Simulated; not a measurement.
# Al2BC3: what a guessed cell relaxes into, part 2 of 3

Where does this trial cell of Al2BC3 go when cell and atoms are let free?

DFT PBE, scalar-relativistic, plane waves, PAW. Earlier steps stand in the parts before.

**4. Coarse relaxation**

input.yaml reads:

```yaml
crystal:
  lattice:
    - [3.53249102, 0.0, 0.0]
    - [-1.76624551, 3.05922696, 0.0]
    - [0.0, 0.0, 6.97322279]
  atoms:
    - { symbol: Al, position: [0.33333333, 0.66666667, 0.75200784] }
    - { symbol: Al, position: [0.33333333, 0.66666667, 0.24799216] }
    - { symbol: B, position: [0.66666667, 0.33333333, 0.5] }
    - { symbol: C, position: [0.66666667, 0.33333333, 0.0] }
    - { symbol: C, position: [0.0, 0.0, 0.5] }
    - { symbol: C, position: [0.0, 0.0, 0.0] }
basis:
  ecutwfc: 420
kpoints:
  mp_grid: { grid: [6, 6, 4] }
hamiltonian:
  xc: pbe
scf:
  occupations: { method: gaussian, width: 0.1 }
  lower_state_search: "off"
output:
  forces: true
  stress: true
  eigenvalues: true
relax:
  adjacent_minimum: "off"
  f_tol: 0.04
  max_steps: 70
  cell: { stress_tol: 0.4 }
```

On the command line:

```console
dft run input.yaml --threads 1 --pin off --max-ram 2560MiB --backend cpu --events-out ev --progress --plain --runs-dir out
```

The program printed:

```text
Warning: RAYON_NUM_THREADS=1 ignored (pool sized by the plan → 1); use --threads N
Engine: dft, x86_64-unknown-linux-gnu
Pseudopotentials: kind: paw
Pseudopotential: Al, paw, valence charge 3, recommended cutoff 420 eV (normal), Al.paw
Pseudopotential: B, paw, valence charge 3, recommended cutoff 420 eV (normal), B.paw
Pseudopotential: C, paw, valence charge 4, recommended cutoff 420 eV (normal), C.paw
Functional definition: PBE
  parameter kappa = 0.804
  parameter beta = 0.06672455060314922
  exchange = pbe_x(kappa = kappa, mu = beta*pi^2/3)
  correlation = pbe_c(beta = beta)
Crystal: 6 atoms, lattice volume = 75.357 Å³
Basis set: ecut = 420 eV, 1469 PW (Γ), exchange–correlation on 48×48×96 points (8 copies of the dense FFT grid, shifted against one another)
Bands: 17, of which v1, the nominal top of the filled ones, is band 11 counted from 1 (10 counted from 0)
Symmetry: 12 space group operations
Space group: P-6m2 (ITA 187), of the structure as read, at distance tolerance 4.2e-5 Å
k-points: 21 of 144 (time reversal used)
Non-local potential: Al, projectors of the file, l = 0: 2, l = 1: 2, l = 2: 1
Non-local potential: B, projectors of the file, l = 0: 2, l = 1: 2, l = 2: 1
Non-local potential: C, projectors of the file, l = 0: 2, l = 1: 2, l = 2: 1
PAW form: soft (Blöchl's): semilocal exchange-correlation on the pseudo side does not see the compensation charge
PAW one-centre angular grid: Al, 110 points (default); XC on 64 Gauss nodes
PAW one-centre angular grid: B, 110 points (default); XC on 64 Gauss nodes
PAW one-centre angular grid: C, 110 points (default); XC on 64 Gauss nodes
Initial density: superposition of atomic densities (neutral atoms: chi_scale 0, normalization atom), corrected by the library's trained network
Initial wavefunctions: pseudopotential atomic-orbital guess
Functional: x = pbe(κ = 0.804, μ = 0.2195149727645171), c = pbe(β = 0.06672455060314922)
SCF iter   1: F=—  HF=-1971.833170 eV  |F-HF|=—  |Δ(HF+E_count)|=         —  Δρ=1.60e-2  dr2=9.86e-1  ethr=1.77e-3  ⟨swp⟩=5.6  Hψ=1809  notcnv=0  defer=1
preconditioner: auto → none  [insulator: Δε(μ)=0.192 eV  Ē_g=8.364 eV  σ=0.100 eV  W_gap=0.82  n_scr=10 (ndim 8)  ℏωp=19.6 eV  f_vac=0.000  D(μ)=1.57/eV (n_scr^D=4)  ε∞_Penn≈6.5]
SCF iter   2: F=—  HF=-1971.735945 eV  |F-HF|=—  |Δ(HF+E_count)|=   9.72e-2  Δρ=4.96e-3  dr2=6.97e-2  ethr=1.77e-3  ⟨swp⟩=1.6  Hψ=548  notcnv=0  defer=10
SCF iter   3: F=—  HF=-1971.730032 eV  |F-HF|=—  |Δ(HF+E_count)|=   5.91e-3  Δρ=2.91e-3  dr2=1.82e-2  ethr=3.32e-4  ⟨swp⟩=1.3  Hψ=340  notcnv=0  defer=15
SCF iter   4: F=—  HF=-1971.729009 eV  |F-HF|=—  |Δ(HF+E_count)|=   1.02e-3  Δρ=1.03e-3  dr2=3.58e-3  ethr=8.67e-5  ⟨swp⟩=1.0  Hψ=338  notcnv=0  defer=15
SCF iter   5: F=—  HF=-1971.728812 eV  |F-HF|=—  |Δ(HF+E_count)|=   1.97e-4  Δρ=4.60e-4  dr2=7.88e-4  ethr=1.70e-5  ⟨swp⟩=1.0  Hψ=352  notcnv=0  defer=15
SCF iter   6: F=—  HF=-1971.728759 eV  |F-HF|=—  |Δ(HF+E_count)|=   5.33e-5  Δρ=1.02e-4  dr2=2.26e-5  ethr=3.75e-6  ⟨swp⟩=1.0  Hψ=334  notcnv=0  defer=15
SCF iter   7: F=—  HF=-1971.728780 eV  |F-HF|=—  |Δ(HF+E_count)|=   2.11e-5  Δρ=3.65e-5  dr2=5.01e-6  ethr=1.08e-7  ⟨swp⟩=1.1  Hψ=358  notcnv=0  defer=15
SCF iter   8: F=-1971.728780 eV  HF=-1971.728780 eV  |F-HF|=8.03e-8  |Δ(HF+E_count)|=   3.07e-7  Δρ=5.80e-6  dr2=8.78e-8  ethr=4.76e-10  ⟨swp⟩=7.2  Hψ=1652  notcnv=0
SCF 1 converged in 8 iterations: F = -1971.728780 eV  dr2 = 8.78e-8
relax step   1: F+E_penalty+E_count = -1971.72877966 eV  Δ(F+E_penalty+E_count) = +0.000e0 eV  max|allowed force component| = 6.094e-1 eV/Å  Δτ_max = 0.0000 Å  P = -27.904 GPa  Ω = 75.357 Å³  (8 SCF iters, dr2 threshold 1.00e-7 eV, accepted)
[... from here on, the SCF cycles and remarks between the steps are left out ...]
relax step   2: F+E_penalty+E_count = -1973.39949993 eV  Δ(F+E_penalty+E_count) = -1.671e0 eV  max|allowed force component| = 3.954e-1 eV/Å  Δτ_max = 0.0380 Å  P = -25.466 GPa  Ω = 66.340 Å³  energy of the carried Pulay correction = +1.134e-2 eV  (6 SCF iters, dr2 threshold 6.00e-7 eV, accepted)
relax step   3: F+E_penalty+E_count = -1974.70481388 eV  Δ(F+E_penalty+E_count) = -1.305e0 eV  max|allowed force component| = 4.880e-1 eV/Å  Δτ_max = 0.0186 Å  P = -18.049 GPa  Ω = 59.009 Å³  energy of the carried Pulay correction = +2.169e-2 eV  (6 SCF iters, dr2 threshold 6.00e-7 eV, accepted)
relax step   4: F+E_penalty+E_count = -1975.75471915 eV  Δ(F+E_penalty+E_count) = -1.050e0 eV  max|allowed force component| = 1.106e-1 eV/Å  Δτ_max = 0.0399 Å  P = -7.160 GPa  Ω = 53.476 Å³  energy of the carried Pulay correction = +3.028e-2 eV  (7 SCF iters, dr2 threshold 6.00e-7 eV, accepted)
relax step   5: F+E_penalty+E_count = -1976.94962193 eV  Δ(F+E_penalty+E_count) = -1.195e0 eV  max|allowed force component| = 1.686e0 eV/Å  Δτ_max = 0.0014 Å  P = +3.813 GPa  Ω = 50.090 Å³  energy of the carried Pulay correction = +3.591e-2 eV  (10 SCF iters, dr2 threshold 6.00e-7 eV, accepted)
relax step   6: F+E_penalty+E_count = -1978.05559225 eV  Δ(F+E_penalty+E_count) = -1.106e0 eV  max|allowed force component| = 1.974e0 eV/Å  Δτ_max = 0.0479 Å  P = +14.072 GPa  Ω = 48.359 Å³  energy of the carried Pulay correction = +3.891e-2 eV  (8 SCF iters, dr2 threshold 6.00e-7 eV, accepted)
relax step   7: F+E_penalty+E_count = -1979.18252067 eV  Δ(F+E_penalty+E_count) = -1.127e0 eV  max|allowed force component| = 1.556e0 eV/Å  Δτ_max = 0.1030 Å  P = +10.578 GPa  Ω = 49.377 Å³  energy of the carried Pulay correction = +3.713e-2 eV  (6 SCF iters, dr2 threshold 6.00e-7 eV, accepted)
relax step   8: F+E_penalty+E_count = -1980.15034158 eV  Δ(F+E_penalty+E_count) = -9.678e-1 eV  max|allowed force component| = 2.004e-1 eV/Å  Δτ_max = 0.0940 Å  P = +16.661 GPa  Ω = 49.456 Å³  energy of the carried Pulay correction = +3.700e-2 eV  (6 SCF iters, dr2 threshold 6.00e-7 eV, accepted)
relax step   9: F+E_penalty+E_count = -1980.64718029 eV  Δ(F+E_penalty+E_count) = -4.968e-1 eV  max|allowed force component| = 4.673e-1 eV/Å  Δτ_max = 0.0606 Å  P = +12.291 GPa  Ω = 51.304 Å³  energy of the carried Pulay correction = +3.386e-2 eV  (6 SCF iters, dr2 threshold 6.00e-7 eV, accepted)
relax step  10: F+E_penalty+E_count = -1980.96902408 eV  Δ(F+E_penalty+E_count) = -3.218e-1 eV  max|allowed force component| = 6.051e-1 eV/Å  Δτ_max = 0.0213 Å  P = +10.690 GPa  Ω = 52.768 Å³  energy of the carried Pulay correction = +3.143e-2 eV  (6 SCF iters, dr2 threshold 6.00e-7 eV, accepted)
relax step  11: F+E_penalty+E_count = -1981.17937386 eV  Δ(F+E_penalty+E_count) = -2.103e-1 eV  max|allowed force component| = 2.659e-1 eV/Å  Δτ_max = 0.0052 Å  P = +4.191 GPa  Ω = 55.155 Å³  energy of the carried Pulay correction = +2.759e-2 eV  (6 SCF iters, dr2 threshold 6.00e-7 eV, accepted)
relax step  12: F+E_penalty+E_count = -1981.21851088 eV  Δ(F+E_penalty+E_count) = -3.914e-2 eV  max|allowed force component| = 5.170e-2 eV/Å  Δτ_max = 0.0051 Å  P = -0.200 GPa  Ω = 56.811 Å³  energy of the carried Pulay correction = +2.501e-2 eV  (6 SCF iters, dr2 threshold 6.00e-7 eV, accepted)
relax step  13: F+E_penalty+E_count = -1981.21960687 eV  Δ(F+E_penalty+E_count) = -1.096e-3 eV  max|allowed force component| = 1.136e-2 eV/Å  Δτ_max = 0.0039 Å  P = +0.158 GPa  Ω = 56.854 Å³  energy of the carried Pulay correction = +2.495e-2 eV  (6 SCF iters, dr2 threshold 6.00e-7 eV, accepted)
relax step  14: F+E_penalty+E_count = -1981.47871563 eV  Δ(F+E_penalty+E_count) = -2.591e-1 eV  max|allowed force component| = 4.446e-2 eV/Å  Δτ_max = 0.0000 Å  P = +2.947 GPa  Ω = 56.854 Å³  stress off target by 8.05e0 GPa  SCF on the basis re-selected at this cell (its energy is not comparable with the rows above)  (6 SCF iters)
relax step  15: F+E_penalty+E_count = -1981.54489072 eV  Δ(F+E_penalty+E_count) = -6.618e-2 eV  max|allowed force component| = 7.511e-2 eV/Å  Δτ_max = 0.0374 Å  P = +0.672 GPa  Ω = 58.992 Å³  energy of the carried Pulay correction = -4.836e-3 eV  (6 SCF iters, dr2 threshold 6.00e-7 eV, accepted)
relax step  16: F+E_penalty+E_count = -1981.59485178 eV  Δ(F+E_penalty+E_count) = -4.996e-2 eV  max|allowed force component| = 2.505e-1 eV/Å  Δτ_max = 0.0387 Å  P = +0.239 GPa  Ω = 60.801 Å³  energy of the carried Pulay correction = -8.820e-3 eV  (6 SCF iters, dr2 threshold 6.00e-7 eV, accepted)
relax step  17: F+E_penalty+E_count = -1981.67607480 eV  Δ(F+E_penalty+E_count) = -8.122e-2 eV  max|allowed force component| = 9.730e-2 eV/Å  Δτ_max = 0.0764 Å  P = +0.637 GPa  Ω = 62.623 Å³  energy of the carried Pulay correction = -1.272e-2 eV  (6 SCF iters, dr2 threshold 6.00e-7 eV, accepted)
relax step  18: F+E_penalty+E_count = -1981.70070882 eV  Δ(F+E_penalty+E_count) = -2.463e-2 eV  max|allowed force component| = 1.500e-1 eV/Å  Δτ_max = 0.0651 Å  P = +1.389 GPa  Ω = 64.378 Å³  energy of the carried Pulay correction = -1.638e-2 eV  (6 SCF iters, dr2 threshold 6.00e-7 eV, accepted)
relax step  19: F+E_penalty+E_count = -1981.67419465 eV  Δ(F+E_penalty+E_count) = +2.651e-2 eV  max|allowed force component| = 3.345e-1 eV/Å  Δτ_max = 0.0150 Å  P = -0.798 GPa  Ω = 66.467 Å³  energy of the carried Pulay correction = -2.058e-2 eV  (6 SCF iters, dr2 threshold 6.00e-7 eV, rejected (line search))
relax step  20: F+E_penalty+E_count = -1981.70442365 eV  Δ(F+E_penalty+E_count) = -3.715e-3 eV  max|allowed force component| = 1.462e-2 eV/Å  Δτ_max = 0.0021 Å  P = -0.527 GPa  Ω = 65.441 Å³  energy of the carried Pulay correction = -1.851e-2 eV  (7 SCF iters, accepted)
relax step  21: F+E_penalty+E_count = -1981.70503705 eV  Δ(F+E_penalty+E_count) = -6.134e-4 eV  max|allowed force component| = 1.484e-3 eV/Å  Δτ_max = 0.0017 Å  P = +0.042 GPa  Ω = 65.300 Å³  energy of the carried Pulay correction = -1.824e-2 eV  (6 SCF iters, dr2 threshold 6.00e-7 eV, accepted)
relax step  22: F+E_penalty+E_count = -1981.76962908 eV  Δ(F+E_penalty+E_count) = -6.459e-2 eV  max|allowed force component| = 4.695e-3 eV/Å  Δτ_max = 0.0000 Å  P = +1.007 GPa  Ω = 65.300 Å³  stress off target by 2.12e0 GPa  SCF on the basis re-selected at this cell (its energy is not comparable with the rows above)  (6 SCF iters)
relax step  23: F+E_penalty+E_count = -1981.77949269 eV  Δ(F+E_penalty+E_count) = -9.864e-3 eV  max|allowed force component| = 6.385e-4 eV/Å  Δτ_max = 0.0272 Å  P = +0.193 GPa  Ω = 66.979 Å³  energy of the carried Pulay correction = -3.552e-3 eV  (6 SCF iters, dr2 threshold 6.00e-7 eV, accepted)
relax step  24: F+E_penalty+E_count = -1981.77985089 eV  Δ(F+E_penalty+E_count) = -3.582e-4 eV  max|allowed force component| = 1.916e-4 eV/Å  Δτ_max = 0.0166 Å  P = +0.056 GPa  Ω = 67.908 Å³  energy of the carried Pulay correction = -5.787e-3 eV  (6 SCF iters, dr2 threshold 6.00e-7 eV, accepted)
relax step  25: F+E_penalty+E_count = -1981.78705445 eV  Δ(F+E_penalty+E_count) = -7.204e-3 eV  max|allowed force component| = 8.220e-4 eV/Å  Δτ_max = 0.0000 Å  P = +0.098 GPa  Ω = 67.908 Å³  stress off target by 3.39e-1 GPa  SCF on the basis re-selected at this cell (its energy is not comparable with the rows above)  (6 SCF iters)
basis re-selected at this cell: Δ(F+E_penalty+E_count) = -7.204e-3 eV, ΔP = +0.041 GPa vs the last step (what re-selecting the basis moved, of the pressure what is left beyond the Pulay correction that the steps carried, after the strain that the cell walked since its last selection, with what the two solves' SCF thresholds leave and, on support functions, any second-order correction that the steps lacked; it is no measure of the basis error at this ecutwfc). The dense FFT grid was sized anew with the basis: this SCF ran on 18×18×80 points, the steps before it on 18×18×75, so part of this shift can come from that change (see relax.cell in the input reference). This SCF's stress stands 3.39e-1 GPa from its target on what of the cell is left free (relax.cell.stress_tol is 4.00e-1 GPa) and its largest allowed force component is 8.22e-4 eV/Å (relax.f_tol is 4.00e-2 eV/Å): within both
SCF converged after 6 iterations
Free energy (F): -1981.787054 eV
Harris-Foulkes:  -1981.787054 eV  (|F-HF|=1.36e-12)
Internal energy: -1981.781020 eV  (E = F + TS)
E sigma→0 (E₀):  -1981.784037 eV
Entropy (-TS):   -0.006034 eV (-1.006 meV/atom)
Fermi energy:    7.580771 eV
--- Per-component energies (eV) ---
  E_band       = 8.312623
  E_kinetic    = 365.798011
  E_local      = -776.243429  (includes V_loc(G=0)·N_el)
  E_nonlocal   = 113.144234
  E_hartree    = 304.973693
  E_xc         = -255.920171
  E_vxc        = -274.805332  (∫ρ·V_xc dr)
  E_paw        = -1310.699905  (= ΣΔE_a)
  E_vpaw       = -29.528204  (= ΣTr[D̂ρ^β])
  E_aug_tail   = 0.000014  (compensation charges beyond the density's cutoff)
  E_ewald      = -422.833469
  E_smearing   = -0.006034  (= −TS)
  E_closure    = 0.000000  (closes the sum)
  Σ components = -1981.787054   (vs F -1981.787054, Δ=0.00e0)
--- Forces (eV/Å), atoms counted from 1 ---
  atom   1  Al     0.00000000     0.00000000    -0.00082199
  atom   2  Al    -0.00000000     0.00000000     0.00082199
  atom   3  B      0.00000000     0.00000000     0.00000000
  atom   4  C      0.00000000     0.00000000     0.00000000
  atom   5  C     -0.00000000     0.00000000     0.00000000
  atom   6  C      0.00000000    -0.00000000    -0.00000000
  max |Σ_I F_I| component: 1.99e-17 eV/Å
--- Stress (GPa, compression-positive) ---
       -0.023339       0.000000       0.000000
       -0.000000      -0.023339      -0.000000
        0.000000      -0.000000       0.339291
  P = ⅓ Tr σ = 0.0975 GPa (0.975 kbar)
--- Band table (eV; the first three rows and the last of 21) ---
  k-point 0: bands = ["-10.7349", "-9.2413", "-3.5061", "-0.6551", "0.4318", "2.6012", "4.2591", "4.2591", "6.5923", "6.5923", "7.3369", "10.8228", "14.4416", "14.4416", "14.6103", "15.7021", "16.0606"]
  k-point 1: bands = ["-10.7349", "-9.2414", "-3.5004", "-0.7593", "0.6560", "2.4029", "4.2594", "4.2594", "6.5924", "6.5924", "7.6273", "10.3479", "14.4413", "14.4413", "15.2580", "15.7022", "16.0606"]
  k-point 2: bands = ["-10.7349", "-9.2415", "-3.4945", "-0.8435", "0.9011", "2.1687", "4.2592", "4.2592", "6.5923", "6.5923", "7.9996", "9.8350", "14.4410", "14.4410", "15.7022", "16.0604", "16.0604"]
  k-point 20: bands = ["-4.7176", "-4.7171", "-3.9323", "-1.9205", "-1.1224", "-0.9039", "4.1163", "4.8805", "6.8632", "6.9010", "7.5976", "7.6533", "8.4857", "9.5845", "9.9604", "10.7064", "12.7957"]
--- Relaxed structure (22 steps of the walk, 21 accepted, 3 SCFs on fresh bases) ---
  F+E_penalty+E_count = -1981.78705445 eV   max|allowed force component| = 8.220e-4 eV/Å   (the final SCF, on the basis selected at the relaxed cell)
  cell:  # Å, volume = 67.9081 Å³
    - [2.6305555768470983, 9.951702006600538e-33, -2.4165765479074117e-17]
    - [-1.3152777884235491, 2.2781279556164153, 1.2082882739537058e-17]
    - [-4.770380608935502e-17, 0.0, 11.331731307616188]
  atoms:
    - { symbol: Al, position: [0.33333333333333337, 0.6666666666666667, 0.683798494519119] }
    - { symbol: Al, position: [0.33333333333333337, 0.6666666666666667, 0.3162015054808809] }
    - { symbol: B, position: [0.6666666666666667, 0.33333333333333337, 0.5] }
    - { symbol: C, position: [0.6666666666666667, 0.33333333333333337, -6.58202001438606e-19] }
    - { symbol: C, position: [-7.703719777548943e-33, -1.9065683628304297e-32, 0.5] }
    - { symbol: C, position: [8.935018826762528e-33, 2.0427955359232891e-32, -6.58202001438606e-19] }
```

Run time: 2.5 min. Hardware: 1 thread of Intel Xeon at 2.50GHz (Skylake/Cascade Lake), shared host; peak memory 0.38 GiB.

Relaxation path:

```
step  E - E(step 1) (eV/cell)  largest force component (eV/Å)  pressure (GPa)  volume (Å³)
   1                   0.0000                          0.6094          -27.90        75.36
   2                  -1.6707                          0.3954          -25.47        66.34
   3                  -2.9760                          0.4880          -18.05        59.01
   4                  -4.0259                          0.1106           -7.16        53.48
   5                  -5.2208                          1.6865            3.81        50.09
   6                  -6.3268                          1.9739           14.07        48.36
   7                  -7.4537                          1.5562           10.58        49.38
   8                  -8.4216                          0.2004           16.66        49.46
   9                  -8.9184                          0.4673           12.29        51.30
  10                  -9.2402                          0.6051           10.69        52.77
  11                  -9.4506                          0.2659            4.19        55.15
  12                  -9.4897                          0.0517           -0.20        56.81
  13                  -9.4908                          0.0114            0.16        56.85
  14                  -9.7499                          0.0445            2.95        56.85
  15                  -9.8161                          0.0751            0.67        58.99
  16                  -9.8661                          0.2505            0.24        60.80
  17                  -9.9473                          0.0973            0.64        62.62
  18                  -9.9719                          0.1500            1.39        64.38
  19                  -9.9454                          0.3345           -0.80        66.47
  20                  -9.9756                          0.0146           -0.53        65.44
  21                  -9.9763                          0.0015            0.04        65.30
  22                 -10.0408                          0.0047            1.01        65.30
  23                 -10.0507                          0.0006            0.19        66.98
  24                 -10.0511                          0.0002            0.06        67.91
  25                 -10.0583                          0.0008            0.10        67.91
```

Step 1 is the start. Steps 14, 22, 25 each repeat the geometry before them on a plane-wave basis chosen anew, so the energy can jump there without any move. Step 19 was tried and not accepted.

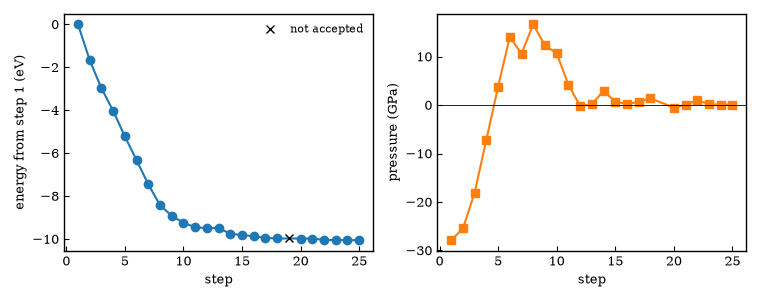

Energy and pressure along the relaxation.

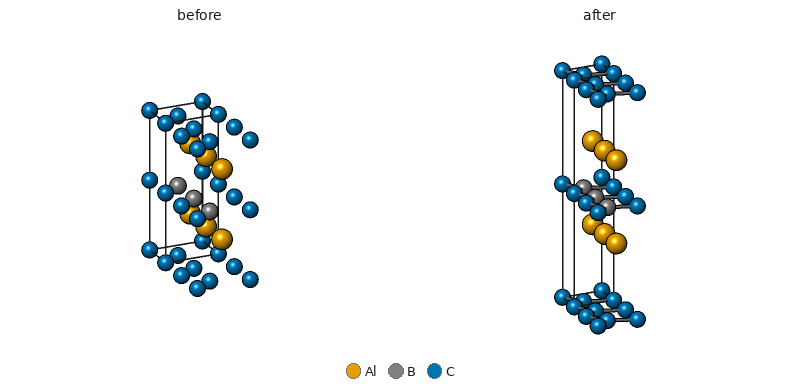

Before and after, at one scale.

|  | before | after | change |
| --- | --- | --- | --- |
| a (Å) | 3.532 | 2.631 | -25.5 % |
| b (Å) | 3.532 | 2.631 | -25.5 % |
| c (Å) | 6.973 | 11.332 | +62.5 % |
| volume (Å³/atom) | 12.56 | 11.32 | -9.9 % |
| shortest distance (Å) | 2.039 | 1.519 | -25.5 % |
| space group (0.01 Å) | P-6m2 | P-6m2 | same |

The run keeps the 12 symmetry operations of the start, so it could not have lowered the symmetry.

**5. Spin check on a coarse mesh**

input.yaml reads:

```yaml
crystal:
  lattice:
    - [2.6305555768, 0.0, 0.0]
    - [-1.3152777884, 2.2781279556, 0.0]
    - [0.0, 0.0, 11.3317313076]
  atoms:
    - { symbol: Al, position: [0.3333333333, 0.6666666667, 0.6837984945] }
    - { symbol: Al, position: [0.3333333333, 0.6666666667, 0.3162015055] }
    - { symbol: B, position: [0.6666666667, 0.3333333333, 0.5] }
    - { symbol: C, position: [0.6666666667, 0.3333333333, 0.0], spin: 1.0 }
    - { symbol: C, position: [0.0, 0.0, 0.5], spin: 1.0 }
    - { symbol: C, position: [0.0, 0.0, 0.0], spin: 1.0 }
basis:
  ecutwfc: 420
kpoints:
  mp_grid: { grid: [6, 6, 2] }
hamiltonian:
  xc: pbe
scf:
  occupations: { method: gaussian, width: 0.1 }
  lower_state_search: "off"
output:
  forces: true
  stress: true
  eigenvalues: true
  populations: true
magnetization:
  spin_polarized: true
```

On the command line:

```console
dft run input.yaml --threads 1 --pin off --max-ram 2560MiB --backend cpu --events-out ev --progress --plain --runs-dir out
```

The program printed, cut to the lines that bear on the results:

```text
[...]
SCF converged after 21 iterations
Magnetization: 0.0000 μB (10.5000 up, 10.5000 down)
Absolute magnetization: 0.0000 μB (∫|ρ↑−ρ↓|, with the PAW one-centre terms)
Spin contamination: 0.0000 ħ² per cell (⟨S²⟩ above its minimum at these occupations)
[...]
--- Löwdin populations: 6 sites ---
  site symbol       q [e]    m [muB]
     0     Al      2.6082     0.0000
     1     Al      2.6082     0.0000
     2      B      3.2080     0.0000
     3      C      4.0051    -0.0000
     4      C      4.3818    -0.0000
     5      C      4.0057     0.0000
  spilling = 0.008713 (of n_electrons = 21.000000)
```

It took 17 s on 1 thread of Intel Xeon at 2.50GHz (Skylake/Cascade Lake), shared host; peak memory 0.35 GiB.

Per atom:

| atom | Löwdin electrons |
| --- | --- |
| Al1 | 2.61 |
| Al2 | 2.61 |
| B3 | 3.21 |
| C4 | 4.00 |
| C5 | 4.38 |
| C6 | 4.01 |

The Löwdin counts miss 0.18 of the 21 electrons, which the atomic orbitals do not span, so they are no charges.

The same cell is solved with trial moments on C. The largest site moment that stays is 0.00 μB and the cell's total 0.00 μB. The workflow keeps spin only above 0.25 μB on a site, so the next run goes without spin.

[end of part 2 of 3]
